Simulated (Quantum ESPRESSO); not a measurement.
# How the 3p states of Al change at the (100) surface

A free-standing slab of Al with (100) faces, 6 atomic layers thick. Computed with PBEsol in Quantum ESPRESSO (a plane-wave cutoff of 544 eV and 18 × 18 × 1 k-points). Curves are smoothed (Gaussian, σ = 0.15 eV).

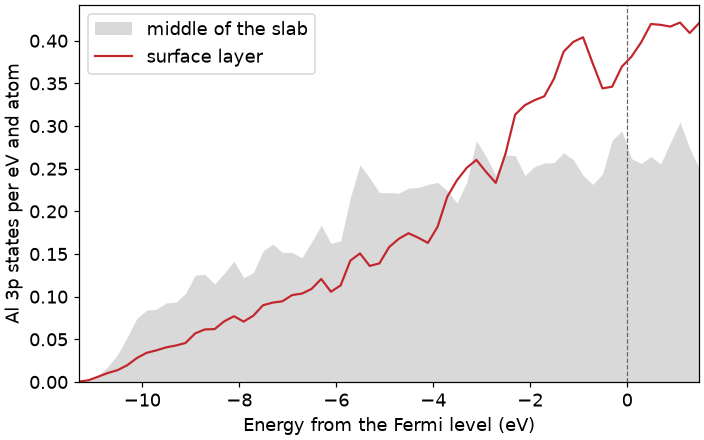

In the range drawn the filled Al 3p states of a surface atom lie at −3.31 eV on average, those of an atom in the middle of the slab at −4.28 eV. At the Fermi level the surface atom has 0.38 Al 3p states per eV, the inner one 0.28.

So thin a slab has no true bulk in its middle.

Measured cost of this study's runs, whether or not they are used above (PBEsol, Al, 6 atoms, k-mesh 18×18×1, cutoff 544.2 eV), all on 8 MPI ranks of Arm Neoverse V2, shared host:

| program | run | wall time |
| --- | --- | --- |
| Quantum ESPRESSO's pw.x | SCF | 22 s |
| Quantum ESPRESSO's projwfc.x | projections | 1 s |

Each time is that of one step. Some steps read the files of earlier runs, which need not all be listed here.

[This study's Quantum ESPRESSO runs used version 7.5.]
